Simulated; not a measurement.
**Run report: CH₆Si, geometry relaxation**

The run: geometry relaxation of CH₆Si. Method and program: RKS PBE0-D4/def2-TZVP.

Figures and captions count atoms from 1; the log counts them from 0 in places.

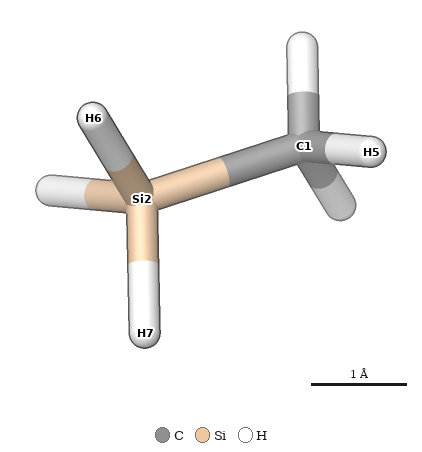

*The structure as given in the input (stick view, seen at a tilt; atoms are numbered from 1 in the order of the input).*

Bond lengths as drawn: C–H 1.09 Å, C–Si 1.87 Å and H–Si 1.49 Å.

### The input
```yaml
crystal:
  periodic: [false, false, false]
  atoms:
    - {symbol: C, position_ang: [-0.051430, -0.021802, -0.037601]}
    - {symbol: Si, position_ang: [0.270103, 0.213796, 1.790294]}
    - {symbol: H, position_ang: [0.136025, -1.056254, -0.333823]}
    - {symbol: H, position_ang: [0.597421, 0.625017, -0.632214]}
    - {symbol: H, position_ang: [-1.088188, 0.218852, -0.283014]}
    - {symbol: H, position_ang: [-0.615063, -0.668632, 2.597828]}
    - {symbol: H, position_ang: [0.013489, 1.623489, 2.191781]}
    - {symbol: H, position_ang: [1.682997, -0.114952, 2.121974]}
basis:
  gaussian: {orbitals: def2-TZVP}
hamiltonian: {xc: pbe0, dispersion: d4}
relax: {f_tol: 0.005, max_steps: 200}
```

Run as:
```bash
dft run in.yaml --threads 4 --pin off --events-out ev --progress --plain --max-ram 9574MiB
```

### Log
```
Functional definition: PBE0
  name "PBE0"
  cite "Adamo & Barone, J. Chem. Phys. 110, 6158 (1999) doi:10.1063/1.478522"
  cite "Perdew, Burke & Ernzerhof, Phys. Rev. Lett. 77, 3865 (1996) doi:10.1103/PhysRevLett.77.3865"
  parent pbe
  parameter a = 0.25
  parameter kappa = 0.804
  parameter beta = 0.06672455060314922
  exchange = (1 - a)*pbe_x(kappa = kappa, mu = beta*pi^2/3) + a*exact_x
  correlation = pbe_c(beta = beta)
712 factors; their error is unknown
mean field evaluation 1: about -9003.5064 eV, gradient 4.6e1 eV
mean field evaluation 2: about -9001.7088 eV, gradient 5.0e1 eV
mean field evaluation 4: about -9008.3030 eV, gradient 5.5e-1 eV
mean field evaluation 8: about -9008.3311 eV, gradient 1.3e-2 eV
mean field -9008.33112667 eV, -331.0500628390 hartree, gradient 3.8e-5 eV, S^2 0.000000; 0 other end points of the search recorded, 0 dependent functions left out
the calculation of the forces begins
reference -9008.33115535 eV, -331.0500638928 hartree; 13, 13 occupied and 91, 91 virtual orbitals, 712 factors
relax step   1: F+E_penalty+E_count = -9008.41543107 eV  Δ(F+E_penalty+E_count) = +0.000e0 eV  max|allowed force component| = 7.612e-3 eV/Å  Δτ_max = 0.0000 Å  (21 SCF iters, accepted)
these checks for a lower state are left out or cut short: starts, cluster_reference, orbital_swaps, neighbouring_geometries, increment
712 factors; their error is unknown
mean field evaluation 16: about -9008.3311 eV, gradient 7.4e-6 eV
mean field -9008.33113188 eV, -331.0500630303 hartree, gradient 4.6e-5 eV, S^2 0.000000; 0 other end points of the search recorded, 0 dependent functions left out
the calculation of the forces begins
reference -9008.33116055 eV, -331.0500640840 hartree; 13, 13 occupied and 91, 91 virtual orbitals, 712 factors
relax step   2: F+E_penalty+E_count = -9008.41543342 eV  Δ(F+E_penalty+E_count) = -2.353e-6 eV  max|allowed force component| = 2.540e-3 eV/Å  Δτ_max = 0.0006 Å  (16 SCF iters, accepted)
712 factors; their error is unknown
mean field evaluation 32: about -9008.3311 eV, gradient 3.8e-5 eV
mean field -9008.33113188 eV, -331.0500630303 hartree, gradient 4.6e-5 eV, S^2 0.000000; 1 other end points of the search recorded, 0 dependent functions left out
the calculation of the forces begins
reference -9008.33116055 eV, -331.0500640840 hartree; 13, 13 occupied and 91, 91 virtual orbitals, 712 factors
Total energy: -9008.41546209 eV, -331.0531621086 hartree
Atom 0 at    -0.051564    -0.021912    -0.037733 Å, force    -0.000563    -0.000260     0.002540 eV/Å
Atom 1 at     0.270100     0.213792     1.790064 Å, force    -0.000292    -0.000425    -0.001559 eV/Å
Atom 2 at     0.136051    -1.056241    -0.334225 Å, force     0.000388     0.000440    -0.000257 eV/Å
Atom 3 at     0.597283     0.624870    -0.632347 Å, force     0.000088    -0.000073    -0.000369 eV/Å
Atom 4 at    -1.088234     0.218862    -0.283288 Å, force     0.000542     0.000242     0.000019 eV/Å
Atom 5 at    -0.614860    -0.668463     2.598080 Å, force    -0.000344    -0.000285     0.000155 eV/Å
Atom 6 at     0.013690     1.623391     2.192185 Å, force    -0.000178     0.000493    -0.000270 eV/Å
Atom 7 at     1.682888    -0.114786     2.122490 Å, force     0.000358    -0.000131    -0.000259 eV/Å
Dipole moment:    -0.029792    -0.021813    -0.169284 e Å
```

### Trajectory as extended XYZ (Å, eV, eV/Å), 2 frames, from step=1 to step=2
```
8
Properties=species:S:1:pos:R:3:forces:R:3 step=1 energy=-9008.41543
C    -0.0514   -0.0218   -0.0376   -0.0023  -0.0011   0.0041
Si    0.2701    0.2138    1.7903   -0.0004  -0.0005  -0.0076
H     0.1360   -1.0563   -0.3338    0.0012   0.0014  -0.0013
H     0.5974    0.6250   -0.6322   -0.0007  -0.0014  -0.0001
H    -1.0882    0.2189   -0.2830    0.0015   0.0007  -0.0006
H    -0.6151   -0.6686    2.5978    0.0001  -0.0001   0.0016
H     0.0135    1.6235    2.1918    0.0004   0.0007   0.0019
H     1.6830   -0.1150    2.1220    0.0003   0.0003   0.0020
8
Properties=species:S:1:pos:R:3:forces:R:3 step=2 energy=-9008.41543
C    -0.0516   -0.0219   -0.0377   -0.0006  -0.0003   0.0025
Si    0.2701    0.2138    1.7901   -0.0003  -0.0004  -0.0016
H     0.1361   -1.0562   -0.3342    0.0004   0.0004  -0.0003
H     0.5973    0.6249   -0.6323    0.0001  -0.0001  -0.0004
H    -1.0882    0.2189   -0.2833    0.0005   0.0002   0.0000
H    -0.6149   -0.6685    2.5981   -0.0003  -0.0003   0.0002
H     0.0137    1.6234    2.1922   -0.0002   0.0005  -0.0003
H     1.6829   -0.1148    2.1225    0.0004  -0.0001  -0.0003
```

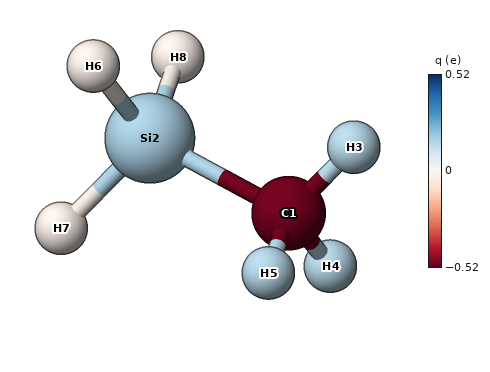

*Mulliken charges, as the colour of each atom (ball-and-stick view, seen at a tilt; atoms are numbered from 1 in the order of the input; Mulliken charges depend strongly on the basis).*

By element: C −0.50, Si +0.16 and H −0.03 to +0.14 e.

### Results in brief

| quantity | value |
| --- | --- |
| outcome | converged |
| total energy | −9008.4155 eV |
| mean-field energy | −9008.3312 eV |
| dispersion energy | −0.0843 eV |
| SCF solution under orbital rotations | stable |
| largest force (length of the vector) at the end | 0.003 eV/Å |
| dipole moment | 0.83 D |
| hardware | 4 threads of Arm Neoverse V1, 23 GiB of memory available, shared host |
| wall time | 1.7 s (CPU time 6 s) |
| peak memory | 0.49 GiB |
